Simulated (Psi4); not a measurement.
**C3H6O (oxetane): M06-2X/6-31G(d) (spherical functions)**

What is the vertical singlet–triplet gap of C3H6O (oxetane) at M06-2X/6-31G* (spherical functions)? The job is set up through a Python script.

The calculation is run with Psi4 1.11.

**The experiment to reproduce.**

NIST CCCBDB quotes, for the gas: dipole moment 1.94 D.

The runs below are set against these values where they give the same quantity.

### Step 1. The molecule

C3H6O: 10 atoms, total charge 0, spin state singlet. SMILES: `C1COC1`. Geometry: relaxed at PBE0-D4/def2-TZVP.

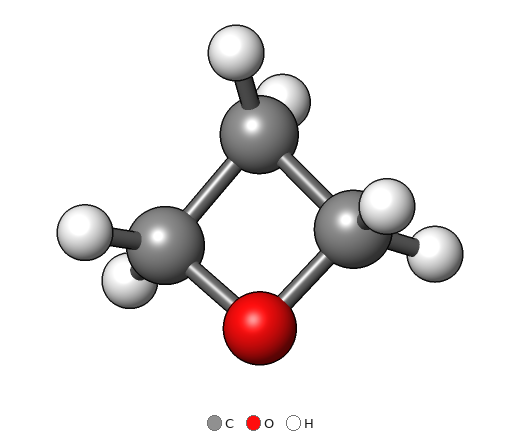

Viewed from a chosen angle; carbon grey, oxygen red, hydrogen white.

### Step 2. Energy and gradient at M06-2X/6-31G(d) (spherical functions)

Input file calc.py:

```python
import psi4

psi4.set_memory(2200000000)
psi4.set_num_threads(1)
psi4.core.set_output_file('c3h6o.out', False)

m = psi4.geometry("""
0 1
C     -0.599130     0.517750    -0.075190
C     -0.419380    -0.997090     0.061270
O      1.008280    -0.871970     0.109830
C      0.930030     0.555770     0.001820
H     -1.025190     0.851830    -1.020120
H     -1.121860     1.003500     0.747450
H     -0.819130    -1.441330     0.978800
H     -0.745780    -1.595590    -0.795340
H      1.348230     1.052830     0.883310
H      1.443940     0.924300    -0.891830
symmetry c1
no_reorient
no_com
""")

options = {'basis': '6-31G*', 'reference': 'rks', 'puream': True, 'e_convergence': 1e-09, 'd_convergence': 1e-08, 'scf_type': 'pk', 'dft_radial_points': 99, 'dft_spherical_points': 590}
psi4.set_options(options)

energy_value, wavefunction = psi4.gradient('m06-2x', return_wfn=True)
psi4.oeprop(wavefunction, 'DIPOLE', 'QUADRUPOLE', 'LOWDIN_CHARGES', title='M06-2X')
print('gradient / Eh bohr^-1')
print(energy_value.np.round(6))
print(f'energy = {wavefunction.energy():.10f} Eh')
for k, v in sorted(psi4.core.scalar_variables().items()):
    print(f'{k:45s} {v:18.10f}')
```

The run is started by

```console
$ python calc.py
```

c3h6o.out:

```text
[...]
  Running in c1 symmetry.
[...]
  Nuclear repulsion =  128.774432063293631
[...]
  Multiplicity = 1
[...]
  Nalpha       = 16
  Nbeta        = 16
[...]
    Number of basis functions: 68
[...]
   @RKS iter   1:  -192.88724175696211   -2.53231e-01   7.10667e-03 DIIS/ADIIS
[...]
   @RKS iter  11:  -193.00931726723613   -3.97904e-13   9.58712e-10 DIIS
[...]
    Orbital Energies [Eh]
    ---------------------
    Doubly Occupied:
       1A    -19.621426     2A    -10.584096     3A    -10.584093
       4A    -10.541907     5A     -1.159205     6A     -0.841013
       7A     -0.781661     8A     -0.639406     9A     -0.576911
      10A     -0.561872    11A     -0.505397    12A     -0.467025
      13A     -0.441055    14A     -0.387676    15A     -0.369157
      16A     -0.311373
[...]
  @RKS Final Energy:  -193.00931726723613
   => Energetics <=
    Nuclear Repulsion Energy =            128.7744320632936308
    One-Electron Energy =                -516.0719798336663189
    Two-Electron Energy =                 207.3356272968434268
    DFT Exchange-Correlation Energy =     -13.0473967937068380
    Empirical Dispersion Energy =           0.0000000000000000
    VV10 Nonlocal Energy =                  0.0000000000000000
    Total Energy =                       -193.0093172672361277
[...]
  -Total Gradient:
     Atom            X                  Y                   Z
    ------   -----------------  -----------------  -----------------
       1        0.003901899189    -0.003380143677     0.000452206535
       2       -0.001487542585     0.002631463056    -0.000317422699
       3       -0.000985057802     0.000851108609    -0.000097154442
       4       -0.002813222946     0.001097157696    -0.000249961005
       5        0.000459401252    -0.000354121197     0.001134741467
       6        0.000582548251    -0.000543468178    -0.001005834557
       7        0.000261183847     0.000015783841    -0.000509835297
       8        0.000221538290     0.000128357692     0.000544741368
       9       -0.000003539977    -0.000286072993    -0.000502755317
      10       -0.000076341968    -0.000212808184     0.000553780451
[...]
 Multipole Moments:
 ------------------------------------------------------------------------------------
     Multipole            Electronic (a.u.)      Nuclear  (a.u.)        Total (a.u.)
 ------------------------------------------------------------------------------------
 L = 1.  Multiply by 2.5417464519 to convert [e a0] to [Debye]
 Dipole X            :        -13.1014619           12.5016155           -0.5998465
 Dipole Y            :         11.3310946          -10.8123326            0.5187620
 Dipole Z            :         -1.4038965            1.3385119           -0.0653846
 Magnitude           :                                                    0.7957418
 L = 2.  Multiply by 1.3450342976 to convert [e a0^2] to [Debye ang]
 Quadrupole XX       :       -105.0130125           85.6027604          -19.4102521
 Quadrupole XY       :          2.7498958           -0.5672636            2.1826321
[...]
```

On the terminal:

```text
gradient / Eh bohr^-1
[[ 3.902e-03 -3.380e-03  4.520e-04]
 [-1.488e-03  2.631e-03 -3.170e-04]
 [-9.850e-04  8.510e-04 -9.700e-05]
 [-2.813e-03  1.097e-03 -2.500e-04]
 [ 4.590e-04 -3.540e-04  1.135e-03]
 [ 5.830e-04 -5.430e-04 -1.006e-03]
 [ 2.610e-04  1.600e-05 -5.100e-04]
 [ 2.220e-04  1.280e-04  5.450e-04]
 [-4.000e-06 -2.860e-04 -5.030e-04]
 [-7.600e-05 -2.130e-04  5.540e-04]]
energy = -193.0093172672 Eh
CURRENT ENERGY                                   -193.0093172672
CURRENT REFERENCE ENERGY                         -193.0093172672
DD SOLVATION ENERGY                                 0.0000000000
DFT FUNCTIONAL TOTAL ENERGY                      -193.0093172672
DFT TOTAL ENERGY                                 -193.0093172672
DFT VV10 ENERGY                                     0.0000000000
DFT XC ENERGY                                     -13.0473967937
GRID ELECTRONS ALPHA                               15.9999998700
GRID ELECTRONS BETA                                15.9999998700
GRID ELECTRONS TOTAL                               31.9999997400
NUCLEAR REPULSION ENERGY                          128.7744320633
ONE-ELECTRON ENERGY                              -516.0719798337
PCM POLARIZATION ENERGY                             0.0000000000
PE ENERGY                                           0.0000000000
SCF ITERATION ENERGY                             -193.0093172672
SCF ITERATIONS                                     11.0000000000
SCF TOTAL ENERGY                                 -193.0093172672
TWO-ELECTRON ENERGY                               207.3356272968
XC GRID RADIAL POINTS                              99.0000000000
XC GRID SPHERICAL POINTS                          590.0000000000
XC GRID TOTAL POINTS                           546011.0000000000
```

Wall time 27 s (1 thread of Intel Xeon 6975P-C (Granite Rapids), shared host); peak memory 1.5 GiB.

### Step 3. The triplet at the same level

Input file job.py:

```python
import psi4

psi4.set_memory('2200 MB')
psi4.set_num_threads(1)
psi4.core.set_output_file('c3h6o.out', False)

m = psi4.geometry("""
0 3
C     -1.13219161     0.97840570    -0.14208851
C     -0.79251334    -1.88422702     0.11578352
O      1.90537306    -1.64778449     0.20754862
C      1.75750199     1.05025309     0.00343930
H     -1.93732833     1.60972540    -1.92774741
H     -2.12000815     1.89634017     1.41247579
H     -1.54793136    -2.72371896     1.84966393
H     -1.40931995    -3.01522811    -1.50297478
H      2.54778545     1.98956036     1.66921398
H      2.72865114     1.74667386    -1.68531445
units au
symmetry c1
no_reorient
no_com
""")

psi4.set_options({
    'basis': '6-31G*',
    'reference': 'uks',
    'puream': True,
    'e_convergence': 1e-09,
    'd_convergence': 1e-08,
    'scf_type': 'pk',
    'dft_radial_points': 99,
    'dft_spherical_points': 590,
    'maxiter': 100,
})

e, wfn = psi4.gradient("m06-2x", molecule=m, return_wfn=True)
print('gradient / Eh bohr^-1')
print(e.np.round(6))
print(f'energy = {wfn.energy():.10f} Eh')
```

The run is started by

```console
$ python job.py
```

c3h6o.out:

```text
[...]
  Running in c1 symmetry.
[...]
  Nuclear repulsion =  128.774432090126879
[...]
  Multiplicity = 3
[...]
  Nalpha       = 17
  Nbeta        = 15
[...]
    Number of basis functions: 68
[...]
   @UKS iter   1:  -192.57968474749640    5.43256e-02   7.40465e-03 ADIIS/DIIS
[...]
   @UKS iter  17:  -192.73317294434420   -7.64544e-12   8.51237e-09 DIIS
[...]
   @S^2 Observed:                2.004726099E+00
[...]
    Orbital Energies [Eh]
    ---------------------
    Alpha Occupied:
       1A    -19.742033     2A    -10.571318     3A    -10.571292
       4A    -10.523762     5A     -1.260426     6A     -0.851960
       7A     -0.802113     8A     -0.644973     9A     -0.623519
      10A     -0.603967    11A     -0.559355    12A     -0.476302
      13A     -0.476248    14A     -0.415726    15A     -0.384190
      16A     -0.379273    17A     -0.031022
    Alpha Virtual:
      18A      0.144599    19A      0.159725    20A      0.176936
      21A      0.213875    22A      0.225675    23A      0.236469
      24A      0.257902    25A      0.297744    26A      0.355145
[...]
  @UKS Final Energy:  -192.73317294434420
   => Energetics <=
    Nuclear Repulsion Energy =            128.7744320901268793
    One-Electron Energy =                -515.2715995690108457
    Two-Electron Energy =                 206.7844610296633618
    DFT Exchange-Correlation Energy =     -13.0204664951236069
    Empirical Dispersion Energy =           0.0000000000000000
    VV10 Nonlocal Energy =                  0.0000000000000000
    Total Energy =                       -192.7331729443442043
[...]
 Multipole Moments:
 ------------------------------------------------------------------------------------
     Multipole            Electronic (a.u.)      Nuclear  (a.u.)        Total (a.u.)
 ------------------------------------------------------------------------------------
 L = 1.  Multiply by 2.5417464519 to convert [e a0] to [Debye]
 Dipole X            :        -12.6711975           12.5016155           -0.1695820
 Dipole Y            :         10.9591563          -10.8123326            0.1468237
 Dipole Z            :         -1.3521878            1.3385119           -0.0136759
 Magnitude           :                                                    0.2247271
[...]
  -Total Gradient:
     Atom            X                  Y                   Z
    ------   -----------------  -----------------  -----------------
       1       -0.010629267448     0.009164116802    -0.001841824192
       2        0.116775358358     0.021115180405     0.003960721595
       3       -0.070464169020     0.060940508426    -0.007567631470
       4       -0.004361808334    -0.118284059315     0.009304735010
       5       -0.002216054810     0.002068583323     0.003691776796
       6       -0.001798462323     0.001403911432    -0.004179032814
       7       -0.006873765784     0.005771168836     0.000596731440
       8       -0.006890883999     0.005798418813    -0.002258461860
       9       -0.006655850754     0.006023371647     0.000582600916
      10       -0.006789106313     0.005916334145    -0.002266559032
[...]
```

On the terminal:

```text
gradient / Eh bohr^-1
[[-0.010629  0.009164 -0.001842]
 [ 0.116775  0.021115  0.003961]
 [-0.070464  0.060941 -0.007568]
 [-0.004362 -0.118284  0.009305]
 [-0.002216  0.002069  0.003692]
 [-0.001798  0.001404 -0.004179]
 [-0.006874  0.005771  0.000597]
 [-0.006891  0.005798 -0.002258]
 [-0.006656  0.006023  0.000583]
 [-0.006789  0.005916 -0.002267]]
energy = -192.7331729443 Eh
```

Wall time 55 s (1 thread of Intel Xeon 6975P-C (Granite Rapids), shared host); peak memory 1.5 GiB.

### Step 4. Outcome

At M06-2X/6-31G* (spherical functions):

```
                                        quantity          value
                           singlet: total energy  -193.00932 Eh
                          singlet: dipole moment         2.02 D
                            singlet: HOMO energy       -8.47 eV
                            singlet: LUMO energy        3.63 eV
                          singlet: HOMO–LUMO gap       12.11 eV
               singlet: largest force on an atom     0.266 eV/Å
                           triplet: total energy  -192.73317 Eh
                          triplet: dipole moment         0.57 D
     triplet: HOMO energy (highest over α and β)       -0.84 eV
                                   triplet: ⟨S²⟩          2.005
               triplet: largest force on an atom     6.106 eV/Å
vertical energy of the triplet above the singlet       7.514 eV
```

At this shape the triplet lies 7.51 eV (173 kcal/mol) above the singlet. The largest force (singlet) is 0.27 eV/Å: the shape isn't a stationary point for this species at this level. At M06-2X/6-31G*: Experiment gives 1.94 D for the dipole moment (NIST CCCBDB), so the computed value is 0.08 D (4 %) too high.
